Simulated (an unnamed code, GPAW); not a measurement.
# CsS3Br (model structure): convergence and level of theory in optics

Aim: to see which settings the spectrum of CsS3Br (model structure) depends on. The cell was made here by substitution or stacking, whether or not such a phase is known. It was built so: All Cl replaced by Br and O replaced by S in the R3m structure of CsClO3. The cell is first relaxed with the unnamed code.

Calculated with GPAW 26.7.0; DFT, PBE, plane-wave PAW (GPAW data sets), scalar-relativistic, RPA, optical limit.

### 1. The structure

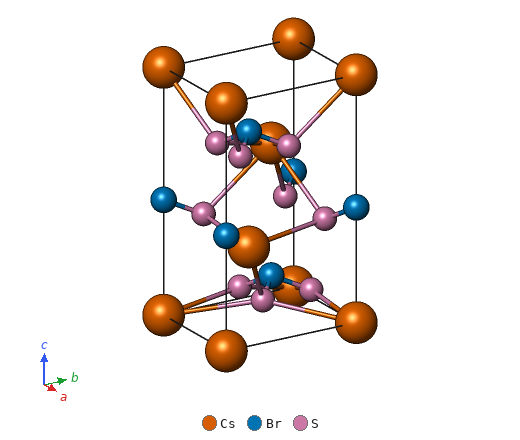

Start, viewed slightly off an axis; caesium orange, bromine blue, sulfur pink. This picture shows the conventional cell, with its axes. Bonds to atoms that aren't drawn are left out. Some periodic images of atoms are drawn too.

### 2. Relaxation

Spectra hang on bond lengths, so the cell is first brought to its minimum.

This step: DFT, PBE, plane-wave PAW, default files, scalar-relativistic, relaxation (unnamed code).

The input, input.yaml:

```yaml
crystal:
  lattice:
    - [3.9293860281, 2.2686320811, 3.3658315]
    - [-3.9293860281, 2.2686320811, 3.3658315]
    - [0.0, -4.5372641622, 3.3658315]
  atoms:
    - { symbol: Cs, position: [0.0, 0.0, 0.0] }
    - { symbol: Br, position: [0.4652, 0.4652, 0.4652] }
    - { symbol: S, position: [0.1505, 0.5216, 0.5216] }
    - { symbol: S, position: [0.5216, 0.5216, 0.1505] }
    - { symbol: S, position: [0.5216, 0.1505, 0.5216] }
kpoints:
  mp_grid: { grid: [4, 4, 4] }
scf:
  occupations: { method: fermi_dirac, width: 0.05 }
hamiltonian:
  xc: pbe
output:
  forces: true
  stress: true
relax:
  f_tol: 0.02
  max_steps: 50
  cell: {}
```

Run with:

```console
$ dft run input.yaml --threads 1 --pin off --max-ram 4096MiB --backend cpu --events-out ev --progress --plain --runs-dir out
```

Numbers of over 12 decimals in the logs are rounded to 6 here.

What it wrote:

```text
Engine: dft, aarch64-unknown-linux-gnu
Pseudopotentials: kind: paw
Pseudopotential: Cs, paw, valence charge 9, recommended cutoff 420 eV (normal), Cs.paw
Pseudopotential: Br, paw, valence charge 7, recommended cutoff 420 eV (normal), Br.paw
Pseudopotential: S, paw, valence charge 6, recommended cutoff 420 eV (normal), S.paw
Functional definition: PBE
  parameter kappa = 0.804
[...]
cell:  # Å, volume = 185.1468 Å³
    - [3.804426, 2.196486, 3.692728]
    - [-3.804426, 2.196486, 3.692728]
    - [2.818522912480332e-17, -4.392972, 3.692728]
  atoms:
    - { symbol: Cs, position: [0.052191, 0.052191, 0.052191] }
    - { symbol: Br, position: [0.372822, 0.372822, 0.372822] }
    - { symbol: S, position: [-0.069000, 0.651444, 0.651444] }
    - { symbol: S, position: [0.651444, 0.651444, -0.069000] }
    - { symbol: S, position: [0.651444, -0.069000, 0.651444] }
[key lines of the parts left out:]
SCF converged after 5 iterations
Free energy (F): -11161.856434 eV
Fermi energy:    2.831862 eV
P = ⅓ Tr σ = 0.0214 GPa (0.214 kbar)
```

Run time: 1.8 min. Hardware: 1 thread of Arm Neoverse V2, shared host; peak memory 0.38 GiB.

Step by step (22 of 29):

```csv
step,energy less that of the first step (eV),largest force component (eV/Å),pressure (GPa),volume (Å³)
1,0.0000,13.5729,21.08,180.02
2,-5.1288,2.2449,3.61,184.78
4,-5.5976,0.8129,0.51,187.35
5,-5.7096,0.1042,-0.21,178.59
6,-5.7502,0.0907,0.17,167.24
8,-5.7649,0.0868,0.11,166.09
9,-5.7697,0.0522,0.15,166.50
10,-5.7772,0.0189,0.06,169.37
12,-5.8096,0.1920,0.27,173.14
13,-5.8304,0.3280,0.60,172.65
14,-6.1207,1.5912,0.99,173.21
16,-7.6247,0.9045,4.70,175.25
17,-8.0783,0.6616,0.07,194.79
18,-8.1896,0.8707,1.08,201.81
20,-8.3681,0.1530,0.11,199.17
21,-8.4243,0.1401,-0.17,196.48
22,-8.4822,0.1277,-0.20,192.64
24,-8.5072,0.0517,-0.06,189.98
25,-8.5147,0.1059,-0.17,188.59
26,-8.5187,0.0984,0.11,185.39
28,-8.5227,0.0024,0.02,185.15
29*,-8.5234,0.0024,0.02,185.15
```

Relaxation steps marked * repeat the geometry before them on a plane-wave basis chosen anew for their cell, so energy and pressure can jump there. Other such steps can lie between the rows shown.

The run keeps the 6 symmetry operations that it works with, so distortions that break them were not tested.

```csv
"conventional cell, symmetrised",before,after,change
a (Å),7.859,7.609,-3.2 %
b (Å),7.859,7.609,-3.2 %
c (Å),10.097,11.078,+9.7 %
volume (Å³/atom),36.00,37.03,+2.8 %
```

The atoms that moved most (Å, as changes of fractional coordinates times the final cell):

```csv
atom,dx,dy,dz,length
S5,1.329,-0.767,0.148,1.542
S4,0.000,1.535,0.148,1.542
S3,-1.329,-0.767,0.148,1.542
Br2,0.000,0.000,-1.023,1.023
Cs1,0.000,0.000,0.578,0.578
```

Final coordinates:

```
Cs Br S
1.0
     3.80443    2.19649    3.69273
    -3.80443    2.19649    3.69273
     0.00000   -4.39297    3.69273
Cs Br S
1 1 3
Direct
  0.05219 0.05219 0.05219
  0.37282 0.37282 0.37282
  0.93100 0.65144 0.65144
  0.65144 0.65144 0.93100
  0.65144 0.93100 0.65144
```

The relaxation ends with a largest force component of 0.0024 eV/Å and a pressure of 0.02 GPa.

### 3. Ground state

First the ground state: is it a metal or has it a gap?

This step: DFT, PBE, plane-wave PAW (GPAW data sets), scalar-relativistic, ground state (GPAW 26.7.0).

The input, gs.py:

```python
from ase import Atoms
from ase.dft.bandgap import bandgap
from gpaw import GPAW, PW, FermiDirac

atoms = Atoms(['Cs', 'Br', 'S', 'S', 'S'],
              cell=[[3.804425605409, 2.196486147395, 3.692727883200],
                    [-3.804425605409, 2.196486147395, 3.692727883200],
                    [0.000000000000, -4.392972294790, 3.692727883200]],
              scaled_positions=[[0.052190682800, 0.052190682800, 0.052190682800],
                                [0.372821596600, 0.372821596600, 0.372821596600],
                                [0.930999708400, 0.651444006100, 0.651444006100],
                                [0.651444006100, 0.651444006100, 0.930999708400],
                                [0.651444006100, 0.930999708400, 0.651444006100]],
              pbc=[True, True, True])
atoms.calc = GPAW(mode=PW(500), xc='PBE', kpts={'size': (4, 4, 4), 'gamma': True},
                  occupations=FermiDirac(0.05), maxiter=150, txt='gs.txt')
print('energy (eV)', atoms.get_potential_energy())
print('Fermi level (eV)', atoms.calc.get_fermi_level())
print('valence electrons', atoms.calc.get_number_of_electrons())
print('gap (eV)', bandgap(atoms.calc, output=None)[0])
print('direct gap (eV)', bandgap(atoms.calc, direct=True, output=None)[0])
atoms.calc.write('gs.gpw')
```

Run with:

```console
$ OMP_NUM_THREADS=1 python gs.py
```

What it wrote:

```text
__  _  _
 | _ |_)|_||  |
 |__||  | ||/\| - 26.7.0

Versions:
  Python: 3.12.14
  ASE:    3.29.0
  Numpy:  2.5.5
  Scipy:  1.18.1
  Libxc:  7.0.0

Input parameters:
  mode=PW(ecut=500.0),
  kpts=MonkhorstPack(size=(4, 4, 4), gamma=True),
  maxiter=150,
  occupations=Occupations(name='fermi-dirac', width=0.05, fixmagmom=False),
  xc=XC(name='PBE')

Diagonalizing LCAO Hamiltonian
Converting LCAO to pw mode

[...]
|         19 |         4.476 |     0.000 |
|         20 |         5.854 |     0.000 |

Gap: 1.570 eV
Transition (v -> c):
  (s=0, k=12, n=16, [0.50, 0.50, 0.50]) -> (s=0, k=6, n=17, [0.50, 0.00, 0.00])
Direct/indirect transitions are different
Direct gap: 1.596 eV
Transition at: (s=0, k=6, n=16, [0.50, 0.00, 0.00])

--- standard output ---
energy (eV) -16.435125
Fermi level (eV) 2.259886
valence electrons 34.0
gap (eV) 1.570100
direct gap (eV) 1.595983
[key lines of the parts left out:]
Converged in 9 steps
Free energy:     -16.435125
dipole moment: (-0.000000, 0.000000, -21.437468)  # |e|*Ang
```

This step gave:

```
energy                 : -16.44 eV
Fermi energy           : 2.260 eV
gap on the k-mesh      : 1.570 eV
direct gap on the mesh : 1.596 eV
electrons              : 34
```

There is a gap, 1.57 eV on this mesh (points off the mesh can give less), so no carriers' term is needed.

### 4. Bands for the response

At the fixed density, many empty bands are solved on the mesh of the response, since the spectrum sums over them.

This step: DFT, PBE, plane-wave PAW (GPAW data sets), scalar-relativistic, bands at fixed density (GPAW 26.7.0).

The input, nscf.py:

```python
from ase.dft.bandgap import bandgap
from gpaw import GPAW, FermiDirac

calc = GPAW('gs.gpw').fixed_density(kpts={'size': (6, 6, 6), 'gamma': True}, nbands=82, convergence={'bands': 76},
                                    occupations=FermiDirac(0.001), txt='nscf.txt')
print('gap (eV)', bandgap(calc, output=None)[0])
print('direct gap (eV)', bandgap(calc, direct=True, output=None)[0])
print('top band over the Fermi level (eV)', min(calc.get_eigenvalues(kpt=k)[75] for k in range(len(calc.get_ibz_k_points()))) - calc.get_fermi_level())
calc.write('full.gpw', mode='all')
```

Run with:

```console
$ OMP_NUM_THREADS=1 python nscf.py
```

What it wrote:

```text
Diagonalizing LCAO Hamiltonian
Converting LCAO to pw mode
convergence criteria:
- Maximum integral of absolute [eigenst]ate change: 4e-08 eV^2 / valence electron
maximum number of iterations: 150

SCF iterations
|iter     |      energy | eigst |  dens |
|iter:   1||             | +3.72 |       |
|iter:   2||             | +2.48 |       |
|iter:   3||             | +1.53 |       |
[...]
|iter:  18||             | -6.70 |       |
|iter:  19||             | -7.06 |       |
|iter:  20||             | -7.43c|       |
SCF steps: 20
  __  _  _
 | _ |_)|_||  |
 |__||  | ||/\| - 26.7.0

Versions:
  Python: 3.12.14
  ASE:    3.29.0
  Numpy:  2.5.5
  Scipy:  1.18.1
  Libxc:  7.0.0

Input parameters:
  mode=PW(ecut=500.0),
  convergence={'bands': 76},
  gpts=array([30, 30, 30]),
  kpts=MonkhorstPack(size=(6, 6, 6), gamma=True),
  maxiter=150,
  nbands=82,
  occupations=Occupations(name='fermi-dirac', width=0.001, fixmagmom=False),
  parallel={},
  xc=XC(name='PBE')

--- standard output ---
gap (eV) 1.570100
direct gap (eV) 1.595983
top band over the Fermi level (eV) 22.964440
```

### 5. Dielectric function, RPA

Local fields let the induced charge screen the field inside the cell, which as a rule lowers ε, most along directions where the density is uneven.

This step: DFT, PBE, plane-wave PAW (GPAW data sets), scalar-relativistic, RPA, optical limit (GPAW 26.7.0).

The input, df.py:

```python
from gpaw.response.df import DielectricFunction

df = DielectricFunction('full.gpw', frequencies={'type': 'nonlinear', 'domega0': 0.03, 'omega2': 8},
                        ecut=60,
                        eta=0.2,
                        nbands=76,
                        txt='df.txt')
for direction in ['x', 'z']:
    df.get_dielectric_function(xc='RPA', direction=direction, filename=f'df_{direction}.csv')
```

Run with:

```console
$ OMP_NUM_THREADS=1 python df.py
```

What it wrote:

```text
Using integrator: PointIntegrator
NonLinearFrequencyDescriptor(from 0.000 to 45.517 eV, 453 points)
Nonperiodic BCs:  [False False False]
Using integrator: PointIntegrator
NonLinearFrequencyDescriptor(from 0.000 to 45.517 eV, 453 points)
Nonperiodic BCs:  [False False False]

Calculating chi0 body with:
    Ground state adapter containing:
    Number of spins: 1
    Number of kpoints: 216
    Number of irreducible kpoints: 32
    Number of completely occupied states: 17
    Number of partially occupied states: 17

    Linear response parametrization:
    q_c: [0.0, 0.0, 0.0]
[...]
Calculating chi0 optical extensions with:
    Ground state adapter containing:
    Number of spins: 1
    Number of kpoints: 216
    Number of irreducible kpoints: 32
    Number of completely occupied states: 17
    Number of partially occupied states: 17

    Linear response parametrization:
    Number of frequency points: 453
    Planewave cutoff: 60.0
    Number of bands: 76
    Number of planewaves: 197
    Broadening (eta): 0.2
Integrating chi0 head and wings.

Symmetries of q_c:
    Direct symmetries (Uq -> q): 6
    Indirect symmetries (TUq -> q): 6
In total 12 allowed symmetries.

32 groups of equivalent kpoints. 85.185185% reduction.

Integral kind: spectral function wings
```

Read-outs, printed or worked out from the files:

- electronic dielectric constant ε∞, mean over x, y and z (by symmetry where fewer were run): 3.614
- main peak of Im epsilon, first axis: 3.680 eV

The Im ε has structure finer than the step of the table below, so its rows give means over 2 eV, whole bins alone (the curve runs from 0 to 21.9 eV). Peaks (eV: height): E ∥ x 3.7: 5.93, 9.6: 2.55; E ∥ z 6.6: 3.15, 10.7: 1.65, 15.3: 1.65.

Values under the direct gap are tails of Lorentzian lines. The Im ε by photon energy; means over each step:

```csv
photon energy (eV),E ∥ x,E ∥ z
2,1.19,0.0800
4,3.16,0.305
6,1.30,1.61
8,1.51,1.61
10,2.23,1.41
12,1.63,1.17
14,1.42,1.26
16,1.07,1.48
18,0.785,1.03
20,0.499,0.664
```

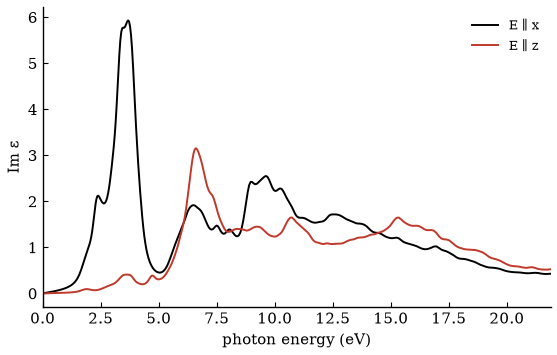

Im ε, plotted against photon energy.

### 6. ALDA kernel

ALDA on top of RPA lets exchange and correlation respond too.

This step: DFT, PBE, plane-wave PAW (GPAW data sets), scalar-relativistic, linear-response TDDFT with the ALDA kernel, optical limit (GPAW 26.7.0).

Edit df.py of step 5 so:

```diff
@@ -8,2 +8,2 @@
 for direction in ['x', 'z']:
-    df.get_dielectric_function(xc='RPA', direction=direction, filename=f'df_{direction}.csv')
+    df.get_dielectric_function(xc='ALDA', direction=direction, filename=f'df_{direction}.csv')
```

Run with:

```console
$ OMP_NUM_THREADS=1 python df.py
```

What it wrote:

```text
Using integrator: PointIntegrator
NonLinearFrequencyDescriptor(from 0.000 to 45.517 eV, 453 points)
Nonperiodic BCs:  [False False False]
Using integrator: PointIntegrator
NonLinearFrequencyDescriptor(from 0.000 to 45.517 eV, 453 points)
Nonperiodic BCs:  [False False False]

Calculating chi0 body with:
    Ground state adapter containing:
    Number of spins: 1
    Number of kpoints: 216
    Number of irreducible kpoints: 32
    Number of completely occupied states: 17
    Number of partially occupied states: 17

    Linear response parametrization:
    q_c: [0.0, 0.0, 0.0]
[...]
Calculating chi0 optical extensions with:
    Ground state adapter containing:
    Number of spins: 1
    Number of kpoints: 216
    Number of irreducible kpoints: 32
    Number of completely occupied states: 17
    Number of partially occupied states: 17

    Linear response parametrization:
    Number of frequency points: 453
    Planewave cutoff: 60.0
    Number of bands: 76
    Number of planewaves: 197
    Broadening (eta): 0.2
Integrating chi0 head and wings.

Symmetries of q_c:
    Direct symmetries (Uq -> q): 6
    Indirect symmetries (TUq -> q): 6
In total 12 allowed symmetries.

32 groups of equivalent kpoints. 85.185185% reduction.

Integral kind: spectral function wings
```

Numbers from this step:

```
electronic dielectric constant ε∞, mean over x, y and z (by symmetry where fewer were run) : 3.830
main peak of Im epsilon, first axis                                                        : 3.427 eV
```

The runs together, line E ∥ x. Im ε, E ∥ x against photon energy; read off at these points:

```csv
photon energy (eV),base run,ALDA kernel
0.0,0,0
1.0,0.118,0.127
2.0,1.04,1.11
3.0,2.88,3.26
3.4,5.71,6.57
3.7,5.92,6.26
4.0,3.84,3.32
5.0,0.453,0.492
6.0,1.43,1.94
6.5,1.92,2.20
7.0,1.61,1.80
8.0,1.38,1.63
9.0,2.42,2.35
9.5,2.51,2.72
9.6,2.55,2.73
10.0,2.23,2.47
11.0,1.66,1.76
12.0,1.56,1.66
13.0,1.64,1.70
14.0,1.44,1.56
15.0,1.20,1.30
16.0,1.04,1.04
17.0,1.01,0.998
18.0,0.754,0.729
19.0,0.595,0.543
20.0,0.483,0.447
21.0,0.439,0.425
```

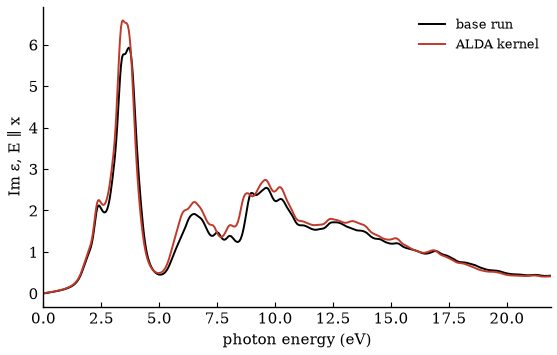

Im ε, E ∥ x, plotted against photon energy.

ε∞ goes from 3.61 to 3.83 and the main peak goes from 3.68 to 3.43 eV.

The most distinct maxima of the Im ε, E ∥ x (base run) lie at 3.68 and 9.62 eV, the highest at 3.68 eV. 

### 7. Outcome

```yaml
electronic_dielectric_constant_eps_infinity_mean_over_x_y_and_z_by_symmetry_where_fewer_were_run_rpa: 3.61
main_peak_of_im_epsilon_first_axis: 3.68 eV
```

**Reading.** ε∞ moves in “ALDA kernel” (+6 %). On the mesh the gap is 1.57 eV and the least direct gap 1.60 eV. In the base spectrum excitons and phonon-assisted transitions are missing; PBE gaps are as a rule too small, which pulls the onset down and ε∞ up. Spin-orbit coupling is left out although heavy atoms are present. The sum runs over mesh points, so small or evenly spaced maxima can still be ripples of the mesh.

[Machine, clock and banner lines and Python warnings are left out of the logs.]

[Logs are printed without paths, hosts, clocks, repeated set-up lines and the standing remarks that a program may print on its own settings, such as how far it seeks lower states.]

[Hosts, paths, dates, database ids (printed as entryN), source tags and the programs' standing remarks are cut or masked in the printed files.]
